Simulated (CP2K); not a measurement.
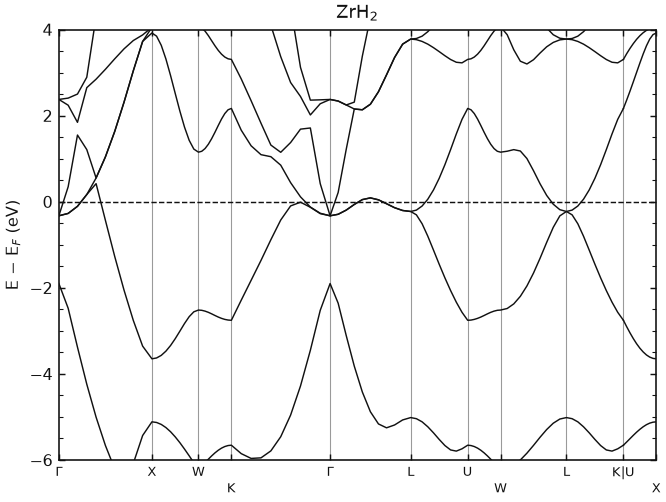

Band structure. Energies are counted from the Fermi level.

Which Bravais lattice do the labels of the path belong to?

A face-centred cubic lattice: the path Γ–X–W–K–Γ–L–U–W–L–K|U–X runs through the special points of its Brillouin zone.

Calculation on fluorite-type ZrH2, space group Fm-3m (No. 225), 3 atoms in the primitive cell; cubic a = 4.818 Å.

Method: r2SCAN, POTENTIAL_UZH Zr GTH-SCAN-q12, H GTH-SCAN-q1; TZVP-MOLOPT-SCAN-GTH basis, no spin polarisation, no spin-orbit coupling, 10×10×10 k mesh, Fermi-Dirac smearing of 0.026 eV (CP2K 2026.2).

Is there a gap at the Fermi level?

A metal: bands cross the Fermi level along this path.

Which levels at X lie nearest to the Fermi level?

At X the nearest levels lie 3.65 eV below and 3.92 eV above the Fermi level.

The basis of atomic orbitals isn't converged, which shifts gaps and empty levels. The cell is a database's computed one. Bands are joined in order of energy, so crossings between the computed points show as kinks or gaps.

Timing: the r2SCAN band structure behind this (3 atoms in its input) took 3.7 min on one thread of Arm Neoverse V2. The command was `OMP_NUM_THREADS=1 cp2k.psmp -i zrh2_bands.inp -o zrh2_bands.out`. The host was shared with other jobs.
